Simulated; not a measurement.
**Run report: C, phonon calculation (part 1 of 2)**

- system: C (2 atoms in the cell)
- method: DFT, PBEsol, PAW with the program's default frozen-core files, scalar-relativistic; harmonic phonons by finite displacements, no spin polarisation

The structure derives from an entry of the Crystallography Open Database. It belongs to a series of runs on one base structure; here: volume scaled by 1.020, PAW files. Figures and captions count atoms from 1; the log counts them from 0 in places.

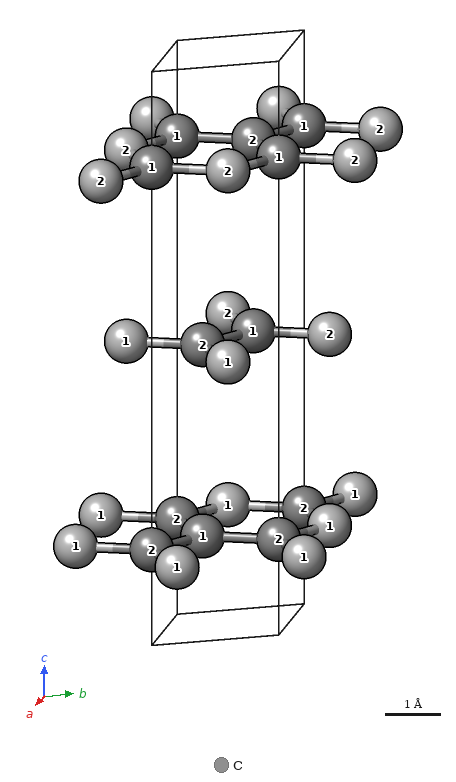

Fig. 1: The structure (ball-and-stick view of the cell 3 times as large as that of the calculation, set on its symmetry axes, seen slightly off an axis; neighbours outside the cell are drawn fainter; atoms are numbered from 1 in the order of the input). An atom can appear more than once, as a periodic image. Near neighbours in the periodic cell (some may lie outside the picture): C has 3 C at 1.43 Å.

## The input
```yaml
crystal:
  lattice:
    - [1.23759658682, 0.71452672255, 3.62736346814]
    - [-1.23759658682, 0.71452672255, 3.62736346814]
    - [0.0, -1.42905344509, 3.62736346814]
  atoms:
    - { symbol: C, position: [0.833343989998, 0.833343989998, 0.833343989998] }
    - { symbol: C, position: [0.166656010002, 0.166656010002, 0.166656010002] }
kpoints:
  mp_grid: { grid: [10, 10, 10] }
scf:
  occupations: { method: fixed }
hamiltonian:
  xc: pbesol
  pseudopotentials: { kind: paw }
phonons:
  qmesh: [2, 2, 2]
  qpath:
    path:
      - [0.0, 0.0, 0.0]
      - [0.5, 0.5, 0.5]
      - [0.8074652922, 0.1925347078, 0.5]
      - [0.5, -0.1925347078, 0.1925347078]
      - [0.5, 0.0, 0.0]
      - [0.0, 0.0, 0.0]
      - [0.3462673539, -0.3462673539, 0.0]
      - [0.6537326461, 0.0, 0.3462673539]
      - [0.5, 0.0, 0.5]
    npoints: 6
  temperatures: { t_min: 0, t_max: 1000, t_step: 100 }
```

Launch command:
```bash
dft run input.yaml --threads 1 --pin off --max-ram 3072MiB --backend cpu --events-out ev --progress --plain --runs-dir out
```

## Log
```
Engine: dft, aarch64-unknown-linux-gnu
Pseudopotentials: kind: paw
Pseudopotential: C, paw, valence charge 4, recommended cutoff 420 eV (normal), C.paw
Functional definition: PBEsol
  exchange = pbesol_x
  correlation = pbesol_c
Crystal: 4 atoms, lattice volume = 38.492 Å³
Basis set: ecut = 420 eV, 739 PW (Γ), FFT grids on a1, a2, −a2+a3, exchange–correlation on 54×36×60 points (8 copies of the dense FFT grid, shifted against one another)
Bands: 12, of which v1, the nominal top of the filled ones, is band 8 counted from 1 (7 counted from 0)
Symmetry: 8 space group operations
k-points: 156 of 500
Non-local potential: C, projectors of the file, l = 0: 2, l = 1: 2, l = 2: 1
PAW form: soft (Blöchl's): semilocal exchange-correlation on the pseudo side does not see the compensation charge
PAW frozen core: C, regenerated for the run's functional, and the local potential with it (the file was generated under x = pbe(κ = 0.804, μ = 0.2195149727645171), c = pbe(β = 0.06672455060314922))
PAW one-centre angular grid: C, 110 points (default); XC on 64 Gauss nodes
Initial density: handed on by an earlier stage of this run
Initial wavefunctions: those handed on with the density
Functional: x = pbesol(κ = 0.804, μ = 0.12345679012345678), c = pbesol(β = 0.046)
SCF iter   1: F=—  HF=-986.759507 eV  |F-HF|=—  |Δ(HF+E_count)|=         —  Δρ=3.26e-8  dr2=3.80e-13  ethr=3.91e-12  ⟨swp⟩=3.0  Hψ=8481  notcnv=0
preconditioner: auto → none  [insulator: Δε(μ)=1.466 eV  Ē_g=15.298 eV  n_scr=6 (ndim 8)  ℏωp=23.9 eV  f_vac=0.066  ε∞_Penn≈3.4]
SCF iter   2: F=-986.759507 eV  HF=-986.759507 eV  |F-HF|=4.55e-13  |Δ(HF+E_count)|=    0.00e0  Δρ=1.11e-8  dr2=2.63e-14  ethr=1.00e-12  ⟨swp⟩=3.0  Hψ=4669  notcnv=0
SCF 1 converged in 2 iterations: F = -986.759507 eV  dr2 = 2.63e-14
  greatest PAW one-centre occupation: 0.668 electrons in one spin orbital (limit 2), on the C atom at site 3 (counted from 0), in its partial waves of l = 0
Symmetry: 2 space group operations
k-points: 156 of 500 (time reversal used)
iter 1 solved again at ethr=1.25e-7 eV; its pass at ethr=3.10e-3 eV (dr2=2.00e-5 eV) is discarded
SCF iter   1: F=—  HF=-986.759470 eV  |F-HF|=—  |Δ(HF+E_count)|=         —  Δρ=3.62e-4  dr2=2.57e-5  ethr=1.25e-7  ⟨swp⟩=2.9  Hψ=11254  notcnv=0  defer=208
preconditioner: auto → none  [insulator: Δε(μ)=1.467 eV  Ē_g=15.298 eV  n_scr=6 (ndim 8)  ℏωp=23.9 eV  f_vac=0.066  ε∞_Penn≈3.4]
SCF iter   2: F=—  HF=-986.759458 eV  |F-HF|=—  |Δ(HF+E_count)|=   1.21e-5  Δρ=1.37e-4  dr2=2.00e-6  ethr=1.25e-7  ⟨swp⟩=2.1  Hψ=2630  notcnv=0  defer=152
SCF iter   3: F=—  HF=-986.759459 eV  |F-HF|=—  |Δ(HF+E_count)|=   7.80e-7  Δρ=3.93e-5  dr2=1.48e-7  ethr=1.25e-8  ⟨swp⟩=1.9  Hψ=2643  notcnv=0  defer=29
SCF iter   4: F=—  HF=-986.759459 eV  |F-HF|=—  |Δ(HF+E_count)|=   2.66e-8  Δρ=5.62e-6  dr2=9.37e-9  ethr=9.25e-10  ⟨swp⟩=1.9  Hψ=2594  notcnv=0  defer=29
SCF iter   5: F=—  HF=-986.759459 eV  |F-HF|=—  |Δ(HF+E_count)|=  5.11e-10  Δρ=2.68e-6  dr2=3.69e-9  ethr=5.85e-11  ⟨swp⟩=2.1  Hψ=3045  notcnv=0  defer=29
SCF iter   6: F=—  HF=-986.759459 eV  |F-HF|=—  |Δ(HF+E_count)|=  9.27e-10  Δρ=6.38e-7  dr2=1.32e-10  ethr=2.31e-11  ⟨swp⟩=2.3  Hψ=2750  notcnv=0  defer=29
SCF iter   7: F=—  HF=-986.759459 eV  |F-HF|=—  |Δ(HF+E_count)|=  3.07e-12  Δρ=1.95e-7  dr2=1.72e-11  ethr=1.00e-12  ⟨swp⟩=2.4  Hψ=3124  notcnv=0  defer=29
SCF iter   8: F=-986.759459 eV  HF=-986.759459 eV  |F-HF|=1.14e-13  |Δ(HF+E_count)|=  3.18e-12  Δρ=5.98e-8  dr2=6.68e-13  ethr=1.00e-12  ⟨swp⟩=6.0  Hψ=8057  notcnv=0
SCF 2 converged in 8 iterations: F = -986.759459 eV  dr2 = 6.68e-13
  greatest PAW one-centre occupation: 0.668 electrons in one spin orbital (limit 2), on the C atom at site 2 (counted from 0), in its partial waves of l = 0
iter 1 solved again at ethr=2.05e-11 eV; its pass at ethr=3.10e-3 eV (dr2=3.27e-9 eV) is discarded
SCF iter   1: F=—  HF=-986.759462 eV  |F-HF|=—  |Δ(HF+E_count)|=         —  Δρ=4.48e-6  dr2=2.19e-9  ethr=2.05e-11  ⟨swp⟩=3.3  Hψ=11695  notcnv=0  defer=183
preconditioner: auto → none  [insulator: Δε(μ)=1.465 eV  Ē_g=15.298 eV  n_scr=6 (ndim 8)  ℏωp=23.9 eV  f_vac=0.066  ε∞_Penn≈3.4]
SCF iter   2: F=—  HF=-986.759459 eV  |F-HF|=—  |Δ(HF+E_count)|=   3.31e-6  Δρ=2.11e-6  dr2=4.58e-10  ethr=1.37e-11  ⟨swp⟩=2.0  Hψ=3120  notcnv=0  defer=184
SCF iter   3: F=—  HF=-986.759459 eV  |F-HF|=—  |Δ(HF+E_count)|=  1.66e-11  Δρ=8.37e-7  dr2=1.23e-10  ethr=2.86e-12  ⟨swp⟩=2.4  Hψ=2904  notcnv=0  defer=183
SCF iter   4: F=-986.759459 eV  HF=-986.759459 eV  |F-HF|=1.59e-12  |Δ(HF+E_count)|=  1.52e-11  Δρ=1.70e-7  dr2=4.43e-12  ethr=1.00e-12  ⟨swp⟩=4.7  Hψ=9597  notcnv=0
SCF 3 converged in 4 iterations: F = -986.759459 eV  dr2 = 4.43e-12
Symmetry: 1 space group operations
k-points: 252 of 500 (time reversal used)
iter 1 solved again at ethr=4.66e-7 eV; its pass at ethr=3.10e-3 eV (dr2=7.46e-5 eV) is discarded
SCF iter   1: F=—  HF=-986.759354 eV  |F-HF|=—  |Δ(HF+E_count)|=         —  Δρ=4.93e-4  dr2=6.78e-5  ethr=4.66e-7  ⟨swp⟩=2.7  Hψ=17981  notcnv=0  defer=419
preconditioner: auto → none  [insulator: Δε(μ)=1.451 eV  Ē_g=15.297 eV  n_scr=6 (ndim 8)  ℏωp=23.9 eV  f_vac=0.066  ε∞_Penn≈3.4]
SCF iter   2: F=—  HF=-986.759330 eV  |F-HF|=—  |Δ(HF+E_count)|=   2.43e-5  Δρ=2.01e-4  dr2=1.22e-5  ethr=4.23e-7  ⟨swp⟩=2.5  Hψ=5114  notcnv=0  defer=343
SCF iter   3: F=—  HF=-986.759327 eV  |F-HF|=—  |Δ(HF+E_count)|=   2.88e-6  Δρ=9.39e-5  dr2=2.19e-6  ethr=7.59e-8  ⟨swp⟩=2.3  Hψ=4835  notcnv=0  defer=147
SCF iter   4: F=—  HF=-986.759326 eV  |F-HF|=—  |Δ(HF+E_count)|=   7.95e-7  Δρ=2.04e-5  dr2=7.07e-8  ethr=1.37e-8  ⟨swp⟩=2.5  Hψ=5168  notcnv=0  defer=66
SCF iter   5: F=—  HF=-986.759326 eV  |F-HF|=—  |Δ(HF+E_count)|=   2.19e-7  Δρ=8.32e-6  dr2=2.79e-8  ethr=4.42e-10  ⟨swp⟩=2.2  Hψ=4934  notcnv=0  defer=37
SCF iter   6: F=—  HF=-986.759326 eV  |F-HF|=—  |Δ(HF+E_count)|=   5.55e-9  Δρ=1.29e-6  dr2=2.40e-10  ethr=1.74e-10  ⟨swp⟩=2.3  Hψ=4596  notcnv=0  defer=37
SCF iter   7: F=—  HF=-986.759326 eV  |F-HF|=—  |Δ(HF+E_count)|=  1.09e-10  Δρ=3.01e-7  dr2=1.89e-11  ethr=1.50e-12  ⟨swp⟩=2.3  Hψ=5133  notcnv=0  defer=37
SCF iter   8: F=-986.759326 eV  HF=-986.759326 eV  |F-HF|=2.27e-13  |Δ(HF+E_count)|=  4.55e-13  Δρ=7.01e-8  dr2=6.86e-13  ethr=1.00e-12  ⟨swp⟩=5.9  Hψ=12937  notcnv=0
SCF 4 converged in 8 iterations: F = -986.759326 eV  dr2 = 6.86e-13
  greatest PAW one-centre occupation: 0.668 electrons in one spin orbital (limit 2), on the C atom at site 0 (counted from 0), in its partial waves of l = 0
iter 1 solved again at ethr=1.25e-10 eV; its pass at ethr=3.10e-3 eV (dr2=2.00e-8 eV) is discarded
SCF iter   1: F=—  HF=-986.759329 eV  |F-HF|=—  |Δ(HF+E_count)|=         —  Δρ=4.69e-6  dr2=4.90e-9  ethr=1.25e-10  ⟨swp⟩=2.9  Hψ=18142  notcnv=0  defer=310
preconditioner: auto → none  [insulator: Δε(μ)=1.456 eV  Ē_g=15.298 eV  n_scr=6 (ndim 8)  ℏωp=23.9 eV  f_vac=0.066  ε∞_Penn≈3.4]
SCF iter   2: F=—  HF=-986.759326 eV  |F-HF|=—  |Δ(HF+E_count)|=   3.35e-6  Δρ=1.98e-6  dr2=8.55e-10  ethr=3.06e-11  ⟨swp⟩=2.0  Hψ=5040  notcnv=0  defer=310
SCF iter   3: F=—  HF=-986.759326 eV  |F-HF|=—  |Δ(HF+E_count)|=  1.67e-10  Δρ=8.65e-7  dr2=9.96e-11  ethr=5.34e-12  ⟨swp⟩=2.5  Hψ=5116  notcnv=0  defer=310
SCF iter   4: F=—  HF=-986.759326 eV  |F-HF|=—  |Δ(HF+E_count)|=  1.14e-13  Δρ=3.60e-7  dr2=1.61e-11  ethr=1.00e-12  ⟨swp⟩=1.4  Hψ=3564  notcnv=0  defer=310
SCF iter   5: F=-986.759326 eV  HF=-986.759326 eV  |F-HF|=4.55e-13  |Δ(HF+E_count)|=  4.55e-13  Δρ=8.45e-8  dr2=1.44e-12  ethr=1.00e-12  ⟨swp⟩=6.0  Hψ=12922  notcnv=0
SCF 5 converged in 5 iterations: F = -986.759326 eV  dr2 = 1.44e-12
Basis set: ecut = 420 eV, 755 PW (Γ), FFT grids on a1, a2, −a1+a3, exchange–correlation on 36×54×60 points (8 copies of the dense FFT grid, shifted against one another)
k-points: 141 of 500
SCF iter   1: F=—  HF=-986.759507 eV  |F-HF|=—  |Δ(HF+E_count)|=         —  Δρ=3.18e-8  dr2=3.49e-13  ethr=3.91e-12  ⟨swp⟩=3.0  Hψ=7689  notcnv=0
preconditioner: auto → none  [insulator: Δε(μ)=1.466 eV  Ē_g=15.307 eV  n_scr=6 (ndim 8)  ℏωp=23.9 eV  f_vac=0.065  ε∞_Penn≈3.4]
SCF iter   2: F=-986.759507 eV  HF=-986.759507 eV  |F-HF|=2.27e-13  |Δ(HF+E_count)|=  4.55e-13  Δρ=1.11e-8  dr2=2.49e-14  ethr=1.00e-12  ⟨swp⟩=3.0  Hψ=4170  notcnv=0
SCF 6 converged in 2 iterations: F = -986.759507 eV  dr2 = 2.49e-14
k-points: 141 of 500 (time reversal used)
iter 1 solved again at ethr=6.21e-7 eV; its pass at ethr=3.10e-3 eV (dr2=9.93e-5 eV) is discarded
SCF iter   1: F=—  HF=-986.759314 eV  |F-HF|=—  |Δ(HF+E_count)|=         —  Δρ=5.00e-4  dr2=8.18e-5  ethr=6.21e-7  ⟨swp⟩=2.4  Hψ=9793  notcnv=0  defer=221
preconditioner: auto → none  [insulator: Δε(μ)=1.451 eV  Ē_g=15.307 eV  n_scr=6 (ndim 8)  ℏωp=23.9 eV  f_vac=0.065  ε∞_Penn≈3.4]
SCF iter   2: F=—  HF=-986.759310 eV  |F-HF|=—  |Δ(HF+E_count)|=   4.59e-6  Δρ=2.20e-4  dr2=1.98e-5  ethr=5.11e-7  ⟨swp⟩=2.4  Hψ=2787  notcnv=0  defer=177
SCF iter   3: F=—  HF=-986.759305 eV  |F-HF|=—  |Δ(HF+E_count)|=   4.99e-6  Δρ=1.06e-4  dr2=2.03e-6  ethr=1.24e-7  ⟨swp⟩=2.3  Hψ=2646  notcnv=0  defer=76
SCF iter   4: F=—  HF=-986.759305 eV  |F-HF|=—  |Δ(HF+E_count)|=   3.55e-7  Δρ=3.16e-5  dr2=2.52e-7  ethr=1.27e-8  ⟨swp⟩=2.7  Hψ=2891  notcnv=0  defer=27
SCF iter   5: F=—  HF=-986.759305 eV  |F-HF|=—  |Δ(HF+E_count)|=   4.34e-8  Δρ=9.44e-6  dr2=1.31e-8  ethr=1.58e-9  ⟨swp⟩=2.5  Hψ=2713  notcnv=0  defer=27
SCF iter   6: F=—  HF=-986.759305 eV  |F-HF|=—  |Δ(HF+E_count)|=   2.22e-9  Δρ=1.64e-6  dr2=3.59e-10  ethr=8.20e-11  ⟨swp⟩=2.6  Hψ=2789  notcnv=0  defer=27
SCF iter   7: F=—  HF=-986.759305 eV  |F-HF|=—  |Δ(HF+E_count)|=  1.57e-10  Δρ=3.67e-7  dr2=1.63e-11  ethr=2.24e-12  ⟨swp⟩=2.3  Hψ=2585  notcnv=0  defer=27
SCF iter   8: F=-986.759305 eV  HF=-986.759305 eV  |F-HF|=1.59e-12  |Δ(HF+E_count)|=  9.89e-12  Δρ=8.66e-8  dr2=2.59e-12  ethr=1.00e-12  ⟨swp⟩=6.0  Hψ=7379  notcnv=0
SCF 7 converged in 8 iterations: F = -986.759305 eV  dr2 = 2.59e-12
iter 1 solved again at ethr=1.10e-10 eV; its pass at ethr=3.10e-3 eV (dr2=1.75e-8 eV) is discarded
SCF iter   1: F=—  HF=-986.759288 eV  |F-HF|=—  |Δ(HF+E_count)|=         —  Δρ=4.50e-6  dr2=4.70e-9  ethr=1.10e-10  ⟨swp⟩=3.0  Hψ=10228  notcnv=0  defer=156
preconditioner: auto → none  [insulator: Δε(μ)=1.459 eV  Ē_g=15.306 eV  n_scr=6 (ndim 8)  ℏωp=23.9 eV  f_vac=0.065  ε∞_Penn≈3.4]
SCF iter   2: F=—  HF=-986.759304 eV  |F-HF|=—  |Δ(HF+E_count)|=   1.60e-5  Δρ=1.99e-6  dr2=1.10e-9  ethr=2.94e-11  ⟨swp⟩=2.0  Hψ=2820  notcnv=0  defer=156
SCF iter   3: F=—  HF=-986.759304 eV  |F-HF|=—  |Δ(HF+E_count)|=  2.30e-10  Δρ=9.83e-7  dr2=1.25e-10  ethr=6.85e-12  ⟨swp⟩=2.4  Hψ=2705  notcnv=0  defer=156
SCF iter   4: F=—  HF=-986.759304 eV  |F-HF|=—  |Δ(HF+E_count)|=  2.27e-13  Δρ=2.97e-7  dr2=2.03e-11  ethr=1.00e-12  ⟨swp⟩=2.7  Hψ=2870  notcnv=0  defer=156
SCF iter   5: F=-986.759304 eV  HF=-986.759304 eV  |F-HF|=4.55e-13  |Δ(HF+E_count)|=  2.50e-12  Δρ=8.61e-8  dr2=6.17e-13  ethr=1.00e-12  ⟨swp⟩=6.0  Hψ=7335  notcnv=0
SCF 8 converged in 5 iterations: F = -986.759304 eV  dr2 = 6.17e-13
iter 1 solved again at ethr=2.12e-7 eV; its pass at ethr=3.10e-3 eV (dr2=3.39e-5 eV) is discarded
SCF iter   1: F=—  HF=-986.759403 eV  |F-HF|=—  |Δ(HF+E_count)|=         —  Δρ=4.27e-4  dr2=3.94e-5  ethr=2.12e-7  ⟨swp⟩=2.8  Hψ=18461  notcnv=0  defer=406
preconditioner: auto → none  [insulator: Δε(μ)=1.457 eV  Ē_g=15.307 eV  n_scr=6 (ndim 8)  ℏωp=23.9 eV  f_vac=0.065  ε∞_Penn≈3.4]
SCF iter   2: F=—  HF=-986.759403 eV  |F-HF|=—  |Δ(HF+E_count)|=   7.51e-7  Δρ=1.59e-4  dr2=3.57e-6  ethr=2.12e-7  ⟨swp⟩=2.7  Hψ=5033  notcnv=0  defer=285
SCF iter   3: F=—  HF=-986.759403 eV  |F-HF|=—  |Δ(HF+E_count)|=   3.96e-7  Δρ=3.27e-5  dr2=1.12e-7  ethr=2.23e-8  ⟨swp⟩=2.4  Hψ=5112  notcnv=0  defer=89
SCF iter   4: F=—  HF=-986.759403 eV  |F-HF|=—  |Δ(HF+E_count)|=   6.92e-8  Δρ=6.46e-6  dr2=9.52e-9  ethr=7.02e-10  ⟨swp⟩=2.3  Hψ=4584  notcnv=0  defer=22
SCF iter   5: F=—  HF=-986.759403 eV  |F-HF|=—  |Δ(HF+E_count)|=  1.43e-10  Δρ=2.58e-6  dr2=3.70e-9  ethr=5.95e-11  ⟨swp⟩=2.4  Hψ=5055  notcnv=0  defer=22
SCF iter   6: F=—  HF=-986.759403 eV  |F-HF|=—  |Δ(HF+E_count)|=  9.69e-10  Δρ=5.32e-7  dr2=4.04e-11  ethr=2.31e-11  ⟨swp⟩=2.4  Hψ=4831  notcnv=0  defer=22
SCF iter   7: F=—  HF=-986.759403 eV  |F-HF|=—  |Δ(HF+E_count)|=  1.88e-11  Δρ=1.92e-7  dr2=1.60e-11  ethr=1.00e-12  ⟨swp⟩=6.2  Hψ=13611  notcnv=0
SCF iter   8: F=-986.759403 eV  HF=-986.759403 eV  |F-HF|=3.41e-13  |Δ(HF+E_count)|=  3.18e-12  Δρ=6.89e-8  dr2=7.26e-13  ethr=1.00e-12  ⟨swp⟩=5.0  Hψ=14043  notcnv=0
SCF 9 converged in 8 iterations: F = -986.759403 eV  dr2 = 7.26e-13
  greatest PAW one-centre occupation: 0.668 electrons in one spin orbital (limit 2), on the C atom at site 1 (counted from 0), in its partial waves of l = 0
iter 1 solved again at ethr=7.45e-11 eV; its pass at ethr=3.10e-3 eV (dr2=1.19e-8 eV) is discarded
```

Time and hardware: the PBEsol phonon run behind this took 77 s (wall time) on one thread of Arm Neoverse V2, with a peak memory of 0.42 GiB. The host was shared, so the time is rough. The program was a development build.
